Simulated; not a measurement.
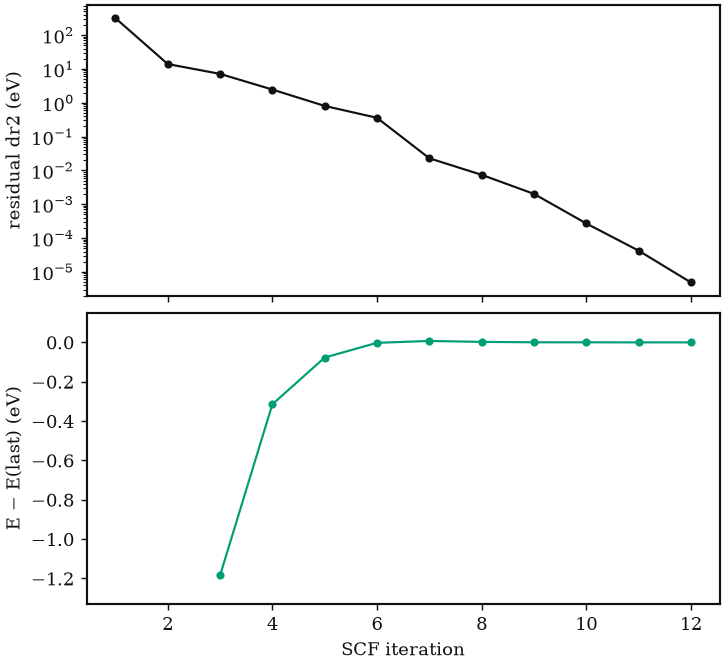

The plot shows the SCF iterations of a calculation: density residual dr2, Harris–Foulkes energy less its last value. dr2 is the charge part; the magnetisation has a residual of its own. The first two energies lie far off the scale and aren't drawn.

- system: NbMoS4 (P4/mmm, 12 atoms in the cell)
- method: unnamed code, DFT PBE, scalar-relativistic, plane waves, PAW; cutoff 420 eV, 6×4×4 k-mesh, Gaussian smearing of 0.2 eV, collinear spins

Q: Was self-consistency reached?

A: It was still iterating, at step 12, when the time limit ended it. The residual is still falling at the last step (down to 5 × 10⁻⁶). The program keeps the magnetisation out of the quasi-Newton mixer until iteration 4 and then restarts the mixer with it. From the first spectrum the program read the system as a metal and chose the Kerker preconditioner.

The PBE single point behind this (12 atoms in its input) was stopped at its time limit after 89 s of wall time on one thread of Intel Xeon Platinum 8375C (Ice Lake), with a peak memory of 1.3 GiB. The host was shared with other jobs. The program was a development build.
